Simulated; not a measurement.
## ZrNbB2: an electron-density study

Space group Amm2. The cell comes from a database of computed structures, not from a measurement.

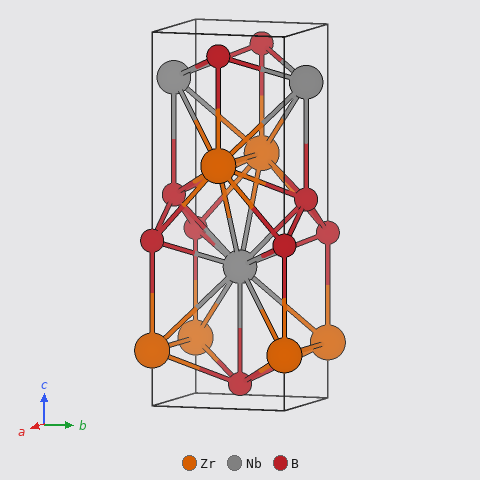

The conventional cell.

Input

```
crystal:
  lattice:
    - [-3.192974, 0.0, 0.0]
    - [0.0, -3.426852, 0.0]
    - [0.0, 1.713426, 4.591956]
  atoms:
    - { symbol: Zr, position: [0.0, 0.148371, 0.296742] }
    - { symbol: Nb, position: [0.5, 0.861774, 0.723548] }
    - { symbol: B, position: [0.5, 0.547974, 0.095948] }
    - { symbol: B, position: [0.0, 0.44188, 0.88376] }
basis:
  ecutwfc: 500
  fft_grid_basis: typed
kpoints:
  mp_grid: { grid: [10, 10, 10] }
hamiltonian:
  xc: r2scan
  pseudopotentials: { kind: paw }
scf:
  occupations: { method: gaussian, width: 0.05 }
output:
  forces: true
  stress: true
  eigenvalues: true
  bader: true
  write_density: true
  volumetric_format: npy
  elf: true
```

Launched as:

```sh
dft run input.yaml --threads 1 --pin off --max-ram 2560MiB --backend cpu --events-out ev --progress --plain --runs-dir out
```

The picture shows the conventional cell (a = 3.19 Å, b = 3.43 Å, c = 9.18 Å, α = 90.00°, β = 90.00°, γ = 90.00°).

All numbers below come from an electronic-structure code, DFT r2SCAN, scalar-relativistic, plane waves, PAW.

Core electrons are frozen (PAW), so the maps are meaningful between the atoms, not at the nuclei.

Part 1: Bonding charge

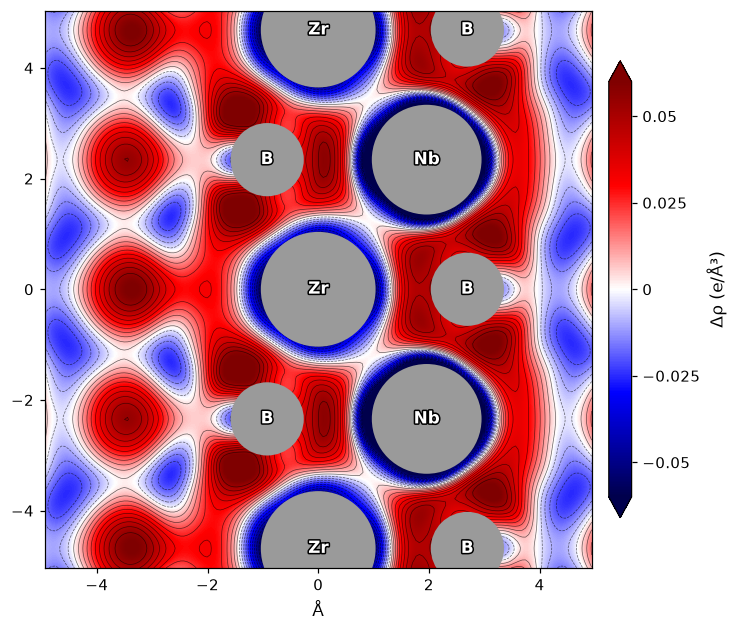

Density of the crystal less the sum of free-atom densities: a map on the (110) plane of the conventional cell, with grey discs over the atomic cores. Cores are masked to 1.0 Å (Zr), 1.0 Å (Nb) and 0.7 Å (B).

**Where does charge go when the atoms form this crystal?**

B–B (1.87 Å): Δρ is +0.11 e/Å³ at the midpoint, where it peaks: a build-up of bond charge (this contact isn't in the plane drawn). B–Nb (2.42 Å): Δρ is about zero at the midpoint (close to a masked core, so read it with care). B–Zr (2.52 Å): Δρ is about zero at the midpoint, so little or no bond charge builds up halfway. Nb–Zr (3.05 Å): Δρ is about zero at the midpoint. Over the whole cell, outside the masked cores, the largest gain, 0.11 e/Å³, lies 0.9 Å from a boron nucleus, and the largest loss lies at the edge of the masked core of Nb. In all about 0.23 e an atom is rearranged against the free atoms. Bader charges: Zr +1.49, Nb +0.84 and B −1.21 to −1.12 e. Among metals such charges hang on how the charge between the atoms is shared out.

Part 2: One group of states

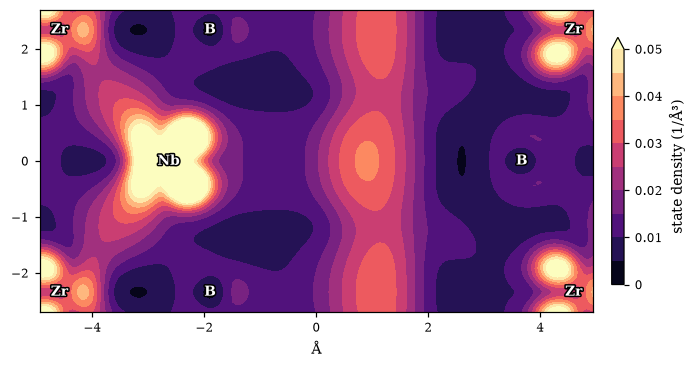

Density of the Kohn–Sham states from −1.2 to 0.0 eV about the Fermi level (the filled states just under the Fermi level), scaled to one electron a cell: a map on the (110) plane of the conventional cell.

**What is the character of these states?**

Löwdin projections on the PAW files' atomic orbitals give Nb 4d (45 %), Zr 4d (35 %) and B 2p (15 %). In space (atomic cells sized by Bader volumes) the density divides as Nb about 45 %, Zr about 35 % and B about 20 %.

Part 3: Moving an atom

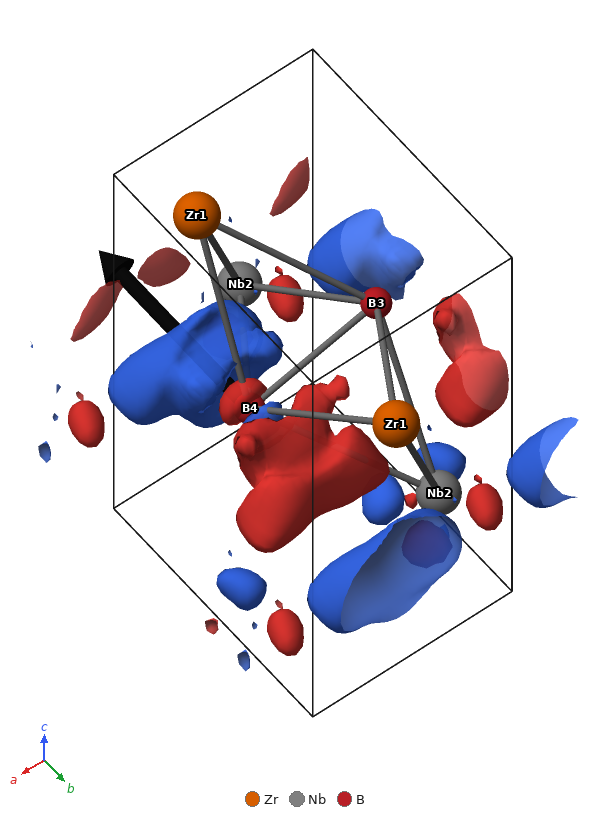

B4 was moved by 0.10 Å along [0 −1 0] in the axes of the cell drawn (arrow, not to scale). Change of the density less the rigid motion of the neutral atom's own density: blue surfaces at +0.01 and red ones at −0.01 e/Å³, in the cell of the calculation (origin moved) seen along [111].

**Describe the electronic response.**

About 0.08 e is rearranged in the cell. Outside the cores the largest gain lies at the edge of the masked core of B, and the largest loss lies there too, on other sides.

**What restoring force does the calculation give for this move?**

The force on it changes by 0.98 eV/Å along the move, against it: a stiffness of about 9.8 eV/Å² for this sublattice shift.

Run times: 2.4 min (base cell), 65 s (state densities) and 2.9 min (moved atom), on 1 thread of Arm Neoverse N1 (shared host).
